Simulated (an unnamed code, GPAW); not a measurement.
# Optical response of a layer of BiSb (model structure), part 2 of 2

A sheet has no bulk dielectric constant, so the results for BiSb (model structure) are given per area. The cell was made here by substitution or stacking, whether or not such a phase is known. The cell is first relaxed with the unnamed code.

GPAW 26.7.0; DFT, revPBE, plane-wave PAW (GPAW data sets), scalar-relativistic, RPA, optical limit.

So far: Starting point; Relaxation.

## (3) Ground state

The self-consistent density comes first; it also tells whether there is a gap, which decides the occupations and the need for a Drude term.

This step: DFT, revPBE, plane-wave PAW (GPAW data sets), scalar-relativistic, ground state (GPAW 26.7.0).

The cell differs from the one that the last finished run ended in (c 26.866 → 17.392 Å).

gs.py

```python
from ase import Atoms
from ase.dft.bandgap import bandgap
from gpaw import GPAW, PW, FermiDirac

atoms = Atoms(['Bi', 'Sb'],
              cell=[[4.293069897525, 0.000000002814, 0.000000000000],
                    [2.146534946325, 3.717907592886, 0.000000000000],
                    [0.000000000000, 0.000000000000, 17.392223070000]],
              scaled_positions=[[1.000000000000, 1.000000000000, 0.451981672600],
                                [0.666666666667, 0.666666666667, 0.548018327400]],
              pbc=[True, True, False])
atoms.calc = GPAW(mode=PW(500), xc='revPBE', kpts={'size': (6, 6, 1), 'gamma': True},
                  occupations=FermiDirac(0.05), maxiter=150, txt='gs.txt')
print('energy (eV)', atoms.get_potential_energy())
print('Fermi level (eV)', atoms.calc.get_fermi_level())
print('valence electrons', atoms.calc.get_number_of_electrons())
print('gap (eV)', bandgap(atoms.calc, output=None)[0])
print('direct gap (eV)', bandgap(atoms.calc, direct=True, output=None)[0])
atoms.calc.write('gs.gpw')
```

Launch:

```console
$ OMP_NUM_THREADS=1 python gs.py
```

Numbers of over 12 decimals in the logs are rounded to 6 here.

The program printed:

```text
__  _  _
 | _ |_)|_||  |
 |__||  | ||/\| - 26.7.0

Versions:
  Python: 3.12.14
  ASE:    3.29.0
  Numpy:  2.5.5
  Scipy:  1.18.1
  Libxc:  7.0.0

Input parameters:
  mode=PW(ecut=500.0),
  kpts=MonkhorstPack(size=(6, 6, 1), gamma=True),
  maxiter=150,
  occupations=Occupations(name='fermi-dirac', width=0.05, fixmagmom=False),
  xc=XC(name='revPBE')

Diagonalizing LCAO Hamiltonian
Converting LCAO to pw mode

       Sb

             Bi

Atoms  # Å, Bohr magnetons
|   | symbol |        x |        y |        z |    initial magnetic moments |
| 0 |     Bi | 6.439605 | 3.717908 | 7.860966 | ( 0.0000,  0.0000,  0.0000) |
| 1 |     Sb | 4.293070 | 2.478605 | 9.531257 | ( 0.0000,  0.0000,  0.0000) |

Unit cell  # Å
| periodic |        x |        y |         z |   lengths |    angles |
|      yes | 4.293070 | 0.000000 |  0.000000 |  4.293070 | 90.000000 |
|      yes | 2.146535 | 3.717908 |  0.000000 |  4.293070 | 90.000000 |
|       no | 0.000000 | 0.000000 | 17.392223 | 17.392223 | 60.000000 |

Number of symmetries: 6
Symmetry operations  # r_c * U_cc + t_c -> r_c
|   | kind |            matrix            |
| 0 |  E   |  1, 0, 0,  0, 1, 0,  0, 0, 1 |
| 1 |  σ   |  1,-1, 0,  0,-1, 0,  0, 0, 1 |
| 2 |  σ   |  0, 1, 0,  1, 0, 0,  0, 0, 1 |
| 3 |  C3  |  0,-1, 0,  1,-1, 0,  0, 0, 1 |
| 4 |  C3  | -1, 1, 0, -1, 0, 0,  0, 0, 1 |
| 5 |  σ   | -1, 0, 0, -1, 1, 0,  0, 0, 1 |

BZ-sampling:
  Number of BZ points: 36
  Number of IBZ points: 7

  Monkhorst-Pack size: [6, 6, 1]
  Monkhorst-Pack shift: [0.083333, 0.083333, 0.0]

K-points  # in reciprocal-cell coordinates
|   |                                coordinates |     weight |
| 0 | (  0.00000000,   0.00000000,   0.00000000) | 0.02777778 |
| 1 | (  0.16666667,   0.16666667,   0.00000000) | 0.16666667 |
| 2 | (  0.33333333,  -0.33333333,   0.00000000) | 0.05555556 |
| 3 | (  0.33333333,   0.16666667,   0.00000000) | 0.16666667 |
| 4 | (  0.33333333,   0.33333333,   0.00000000) | 0.16666667 |
| 5 | (  0.50000000,   0.33333333,   0.00000000) | 0.33333333 |
| 6 | (  0.50000000,   0.50000000,   0.00000000) | 0.08333333 |

Plane wave coefficients: 7065
Cutoff: 500.0 eV

Spin-components: 1 (collinear spins)
Bands:           18
Projectors:      12
Spin-degeneracy: 2
Datatype:        complex128

Parallelization:
  kpt:    1
  domain: 1
  band:   1

Density:
  Valence electrons: 30.0
  Components: 1
  Grid points: [24 24 90]
  Charge: 0.0  # |e|

Potential:
  Grid points: [24 24 90]

species:
  Bi:
    name:    Bismuth
    id:
    Z:       83.0
    valence: 15
    core:    68
    charge:  0.0  # [|e|]
    compensation charges:
      type: gauss
      rc: 0.38  # [Å]
      lmax: 2
    cutoffs:
      filter: 2.23  # [Å]
      core: 2.33  # [Å]
    projectors
    | kind |    occ | energy [eV] | rcut [Å] |
    |   6s |  2.000 |     -14.319 |    1.286 |
    |   6p |  3.000 |      -4.519 |    1.275 |
    |   5d | 10.000 |     -27.088 |    1.349 |
    |    s |        |      12.892 |    1.286 |
    |    p |        |      22.692 |    1.275 |
    |    d |        |       0.123 |    1.349 |

    Using partial waves for Bi as LCAO basis

  Sb:
    name:    Antimony
    id:
    Z:       51.0
    valence: 15
    core:    36
    charge:  0.0  # [|e|]
    compensation charges:
      type: gauss
      rc: 0.36  # [Å]
      lmax: 2
    cutoffs:
      filter: 2.23  # [Å]
      core: 2.23  # [Å]
    projectors
    | kind |    occ | energy [eV] | rcut [Å] |
    |   5s |  2.000 |     -12.751 |    1.154 |
    |   5p |  3.000 |      -4.783 |    1.233 |
    |   4d | 10.000 |     -33.492 |    1.196 |
    |    s |        |      14.460 |    1.154 |
    |    p |        |      22.428 |    1.233 |
    |    d |        |      -6.280 |    1.196 |

    Using partial waves for Sb as LCAO basis

Reference energy: -761147.778305  # eV

eigensolver:
  PPCG
  Converge bands: occupied
  niter=2

density mixing:
  MSR1-Mixer
  Pratt-step length: 0.05
  Maximum mixing coefficient: 0.75
  Old densities: 10
  SVD Regularization: 0.005
  Good broyden scale: 1.0
  Trust region scale: 1.0
  Backstep threshold: 4.0
  History deletion threshold: 6.0
  Fourier metric: weight=20.0, sigma=0.015

occupation numbers:
  Fermi-Dirac:
    width: 0.0500  # eV

poisson solver:
  ecut: 4000.0  # eV

xc functional:
  name: revPBE with 2 nearest neighbor stencil

convergence criteria:
- Maximum [total energy] change in last 3 cyles: 0.0005 eV / valence electron
- Maximum integral of absolute [dens]ity change: 0.0001 electrons / valence electron
- Maximum integral of absolute [eigenst]ate change: 4e-08 eV^2 / valence electron
maximum number of iterations: 150

SCF iterations
|iter     |      energy | eigst |  dens |
|iter:   1||   -8.386788 | +0.27 |       |
|iter:   2||   -8.383377 | -1.81 | -1.49 |
|iter:   3||   -8.401532 | -2.59 | -1.53 |
|iter:   4||   -8.376550 | -2.06 | -1.74 |
|iter:   5||   -8.377573 | -3.02 | -2.44 |
|iter:   6||   -8.378023c| -3.92 | -2.78 |
|iter:   7||   -8.378183c| -4.32 | -3.19 |
|iter:   8||   -8.378198c| -4.95 | -3.85 |
|iter:   9||   -8.378201c| -5.70 | -4.32c|
|iter:  10||   -8.378201c| -6.37 | -4.80c|
|iter:  11||   -8.378201c| -7.17 | -4.95c|
|iter:  12||   -8.378201c| -7.63c| -5.63c|

Converged in 12 steps
Energy contributions relative to reference atoms: (reference = -761147.778305)

Energy contributions:
  Kinetic:          13.544752
  Coulomb:         -14.075246
  Zero:             -1.323851
  External:          0.000000
  Xc:               -6.523854
  Entropy:          -0.000004
  Spinorbit:         0.000000
  ----------------------------
  Free energy:      -8.378203
  Extrapolated:     -8.378201

dipole moment: (-6.430709, 15.526948, -0.070515)  # |e|*Ang

Fermi level: -1.527
Eigenvalues  # (at kpt = [0.000, 0.000, 0.000])
| band index |      eig [eV] | occ [0-2] |
|          0 |       -30.426 |     2.000 |
|        ... |               |           |
|          7 |       -24.495 |     2.000 |
|          8 |       -24.495 |     2.000 |
|          9 |       -24.486 |     2.000 |
|         10 |       -13.617 |     2.000 |
|         11 |        -8.996 |     2.000 |
|         12 |        -2.492 |     2.000 |
|         13 |        -2.046 |     2.000 |
|         14 |        -2.046 |     2.000 |
|         15 |        -1.042 |     0.000 |
|         16 |         0.636 |     0.000 |
|         17 |         0.636 |     0.000 |

Gap: 1.004 eV
Transition (v -> c):
  (s=0, k=0, n=14, [0.00, 0.00, 0.00]) -> (s=0, k=0, n=15, [0.00, 0.00, 0.00])
No difference between direct/indirect transitions
vacuum-level: 2.486  # V

--- standard output ---
energy (eV) -8.378201
Fermi level (eV) -1.526957
valence electrons 30.0
gap (eV) 1.003958
direct gap (eV) 1.003958
```

Read-outs, printed or worked out from the files:

```
energy                 : -8.378 eV
Fermi energy           : -1.527 eV
gap on the k-mesh      : 1.004 eV
direct gap on the mesh : 1.004 eV
electrons              : 30
```

There is a gap, 1.00 eV on this mesh (points off the mesh can give less), so no carriers' term is needed.

## (4) Bands for the response

The response needs many more empty bands than the density does.

This step: DFT, revPBE, plane-wave PAW (GPAW data sets), scalar-relativistic, bands at fixed density (GPAW 26.7.0).

nscf.py

```python
from ase.dft.bandgap import bandgap
from gpaw import GPAW, FermiDirac

calc = GPAW('gs.gpw').fixed_density(kpts={'size': (18, 18, 1), 'gamma': True}, nbands=60, convergence={'bands': 54},
                                    occupations=FermiDirac(0.001), txt='nscf.txt')
print('gap (eV)', bandgap(calc, output=None)[0])
print('direct gap (eV)', bandgap(calc, direct=True, output=None)[0])
print('top band over the Fermi level (eV)', min(calc.get_eigenvalues(kpt=k)[53] for k in range(len(calc.get_ibz_k_points()))) - calc.get_fermi_level())
calc.write('full.gpw', mode='all')
```

Launch:

```console
$ OMP_NUM_THREADS=1 python nscf.py
```

The program printed:

```text
Diagonalizing LCAO Hamiltonian
Converting LCAO to pw mode
convergence criteria:
- Maximum integral of absolute [eigenst]ate change: 4e-08 eV^2 / valence electron
maximum number of iterations: 150

SCF iterations
|iter     |      energy | eigst |  dens |
|iter:   1||             | +3.58 |       |
|iter:   2||             | +2.22 |       |
|iter:   3||             | +1.43 |       |
|iter:   4||             | +0.36 |       |
|iter:   5||             | -0.45 |       |
|iter:   6||             | -1.39 |       |
|iter:   7||             | -2.09 |       |
|iter:   8||             | -2.89 |       |
|iter:   9||             | -3.52 |       |
|iter:  10||             | -4.26 |       |
|iter:  11||             | -4.87 |       |
|iter:  12||             | -5.55 |       |
|iter:  13||             | -6.08 |       |
|iter:  14||             | -6.70 |       |
|iter:  15||             | -7.18 |       |
|iter:  16||             | -7.65c|       |
SCF steps: 16
  __  _  _
 | _ |_)|_||  |
 |__||  | ||/\| - 26.7.0

Versions:
  Python: 3.12.14
  ASE:    3.29.0
  Numpy:  2.5.5
  Scipy:  1.18.1
  Libxc:  7.0.0

Input parameters:
  mode=PW(ecut=500.0),
  convergence={'bands': 54},
  gpts=array([24, 24, 90]),
  kpts=MonkhorstPack(size=(18, 18, 1), gamma=True),
  maxiter=150,
  nbands=60,
  occupations=Occupations(name='fermi-dirac', width=0.001, fixmagmom=False),
  parallel={},
  xc=XC(name='revPBE')

--- standard output ---
gap (eV) 1.003958
direct gap (eV) 1.003958
top band over the Fermi level (eV) 15.837970
```

## (5) Dielectric function, RPA

Local fields let the induced charge screen the field inside the cell, which as a rule lowers ε, most along directions where the density is uneven.

This step: DFT, revPBE, plane-wave PAW (GPAW data sets), scalar-relativistic, RPA, optical limit (GPAW 26.7.0).

df.py

```python
from gpaw.response.df import DielectricFunction

df = DielectricFunction('full.gpw', frequencies={'type': 'nonlinear', 'domega0': 0.03, 'omega2': 8},
                        ecut=80,
                        eta=0.1,
                        nbands=54,
                        truncation='2D',
                        txt='df.txt')
for direction in ['x', 'z']:
    df.get_polarizability(xc='RPA', direction=direction, filename=f'df_{direction}.csv')
```

Launch:

```console
$ OMP_NUM_THREADS=1 python df.py
```

The program printed:

```text
Using integrator: PointIntegrator
NonLinearFrequencyDescriptor(from 0.000 to 46.201 eV, 455 points)
Nonperiodic BCs:  [False False  True]
Using integrator: PointIntegrator
NonLinearFrequencyDescriptor(from 0.000 to 46.201 eV, 455 points)
Nonperiodic BCs:  [False False  True]

Calculating chi0 body with:
    Ground state adapter containing:
    Number of spins: 1
    Number of kpoints: 324
    Number of irreducible kpoints: 37
    Number of completely occupied states: 15
    Number of partially occupied states: 15

    Linear response parametrization:
    q_c: [0.0, 0.0, 0.0]
    Number of frequency points: 455
    Planewave cutoff: 80.0
    Number of bands: 54
    Number of planewaves: 439
    Broadening (eta): 0.1

Integrating chi0 body.

Symmetries of q_c:
    Direct symmetries (Uq -> q): 6
    Indirect symmetries (TUq -> q): 6
In total 12 allowed symmetries.

37 groups of equivalent kpoints. 88.580247% reduction.

Integral kind: spectral function

Calculating chi0 optical extensions with:
    Ground state adapter containing:
    Number of spins: 1
    Number of kpoints: 324
    Number of irreducible kpoints: 37
    Number of completely occupied states: 15
    Number of partially occupied states: 15

    Linear response parametrization:
    Number of frequency points: 455
    Planewave cutoff: 80.0
    Number of bands: 54
    Number of planewaves: 439
    Broadening (eta): 0.1
Integrating chi0 head and wings.

Symmetries of q_c:
    Direct symmetries (Uq -> q): 6
    Indirect symmetries (TUq -> q): 6
In total 12 allowed symmetries.

37 groups of equivalent kpoints. 88.580247% reduction.

Integral kind: spectral function wings
```

This step gave:

| Quantity | Value |
| --- | --- |
| static polarisability along x | 5.872 Å |
| strongest absorbance peak | 3.299 eV |
| peak absorbance | 14.43 % |

Some rows of df_x.csv (energy; Re and Im without local fields; Re and Im with them):

```text
0.000000, 7.056315, 0.000000, 5.872062, 0.000000
0.460735, 7.462392, 0.206267, 6.215793, 0.176125
0.943989, 9.250579, 2.657628, 7.757588, 2.414125
1.451455, 7.261078, 4.523705, 5.636698, 3.971447
1.984998, 8.856595, 10.552757, 7.252067, 7.944765
2.546682, 1.496991, 8.446262, 1.200429, 6.726545
3.138794, 0.400430, 10.336840, 1.441061, 6.726030
3.763875, -2.270185, 5.941838, -0.551929, 4.890764
4.424758, -3.239444, 3.630580, -1.893306, 3.495752
5.124608, -2.738290, 1.337068, -2.626119, 2.112300
5.866977, -1.578298, 0.772857, -1.731981, 1.401880
6.655862, -1.093090, 1.209238, -1.275283, 0.998899
7.495775, -1.206397, 0.805282, -1.152585, 0.723655
8.391833, -0.920654, 0.681555, -0.847281, 0.573114
9.349861, -0.891495, 0.389216, -0.836607, 0.371772
10.376517, -0.670333, 0.373170, -0.604647, 0.269037
11.479449, -0.566972, 0.216398, -0.476685, 0.199029
12.667487, -0.486487, 0.216450, -0.410854, 0.190356
13.950874, -0.496018, 0.209110, -0.290220, 0.186761
15.341572, -0.399408, 0.068007, -0.384148, 0.182593
```

The absorbance of the free sheet, E ∥ x has structure finer than the step of the table below, so its rows give means over 1 eV, whole bins alone (the curve runs from 0 to 15.8 eV). Peaks (eV: height): 2.4: 11.5, 3.3: 14.4, 3.8: 11.3, 4.8: 10.3, 14.8: 3.36.

Values under the direct gap are tails of Lorentzian lines. Absorbance of the free sheet, E ∥ x against photon energy; means over each step:

```
photon energy (eV)  absorbance of the free sheet, E ∥ x (%)
                 1                                     1.33
                 2                                     7.29
                 3                                     11.1
                 4                                     9.90
                 5                                     7.87
                 6                                     4.47
                 7                                     3.95
                 8                                     2.95
                 9                                     2.84
                10                                     2.01
                11                                     1.76
                12                                     1.59
                13                                     1.50
                14                                     1.62
                15                                     2.28
```

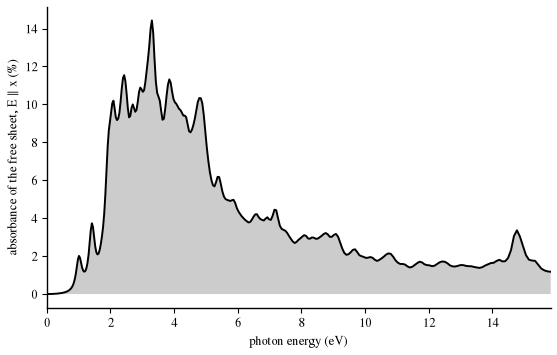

Absorbance of the free sheet, E ∥ x, plotted against photon energy.

The Im polarisability per area has structure finer than the step of the table below, so its rows give means over 1 eV, whole bins alone (the curve runs from 0 to 15.8 eV). Peaks (eV: height): E ∥ x 1.0: 3.19, 1.4: 4.30, 2.1: 8.58, 2.4: 8.47, 3.3: 8.08; E ∥ z 13.5: 0.766, 15.5: 1.04.

Values under the direct gap are tails of Lorentzian lines. Im polarisability per area against photon energy; means over each step:

```
photon energy (eV)  E ∥ x (Å)  E ∥ z (Å)
                 1       1.83    0.00115
                 2       6.00     0.0106
                 3       6.57     0.0139
                 4       4.36     0.0298
                 5       2.74      0.106
                 6       1.24     0.0528
                 7      0.926     0.0649
                 8      0.599      0.153
                 9      0.512      0.165
                10      0.323      0.207
                11      0.257      0.268
                12      0.211      0.365
                13      0.184      0.618
                14      0.185      0.654
                15      0.246      0.684
```

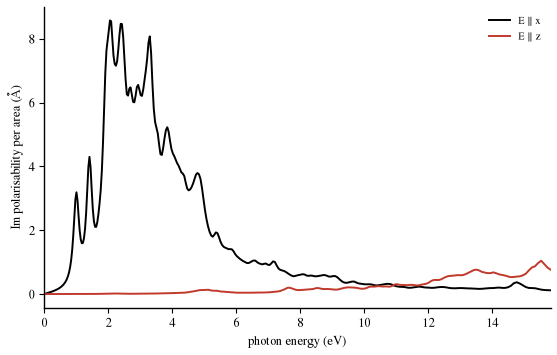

Im polarisability per area against photon energy.

Re polarisability per area against photon energy:

```
photon energy (eV)  E ∥ x (Å)  E ∥ z (Å)
                 0       5.87      0.343
                 2       7.02      0.361
                 4      -1.65      0.400
                 6      -1.71      0.360
                 8     -0.891      0.436
                10     -0.679      0.494
                12     -0.444      0.637
                14     -0.287      0.288
```

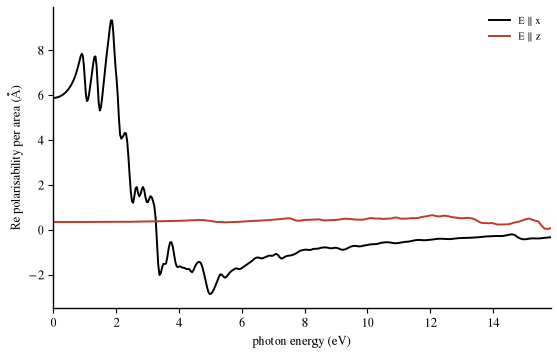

Re polarisability per area against photon energy.

## (6) What came out

| Quantity | Value |
| --- | --- |
| static polarisability along x | 5.87 Å |
| strongest absorbance peak | 3.30 eV |
| peak absorbance | 14.4 % |

**Reading.** At this level (revPBE, RPA) the BiSb sheet has a static in-plane polarisability of 5.87 Å and absorbs 9.3 % of green light at normal incidence. In the base run the highest peak of the absorbance is 14.4 % of normally incident light, at 3.30 eV (E ∥ x, up to 16 eV). On the mesh the gap is 1.00 eV and the least direct gap 1.00 eV. Excitons and phonon-assisted transitions are missing; revPBE gaps are as a rule too small, which pulls the onset down and the polarisability up, while the missing spin-orbit coupling works the other way with such heavy atoms. Spin-orbit coupling is left out although heavy atoms are present. The sum runs over mesh points, so small or evenly spaced maxima can still be ripples of the mesh. The curves end at 16 eV, about where the summed bands run out. GPAW gives the polarisability directly, with the Coulomb interaction cut off across the sheet.

[Machine, clock and banner lines and Python warnings are left out of the logs.]

[Logs are printed without paths, hosts, clocks, repeated set-up lines and the standing remarks that a program may print on its own settings, such as how far it seeks lower states.]

[Hosts, paths, dates, database ids (printed as entryN), source tags and the programs' standing remarks are cut or masked in the printed files.]
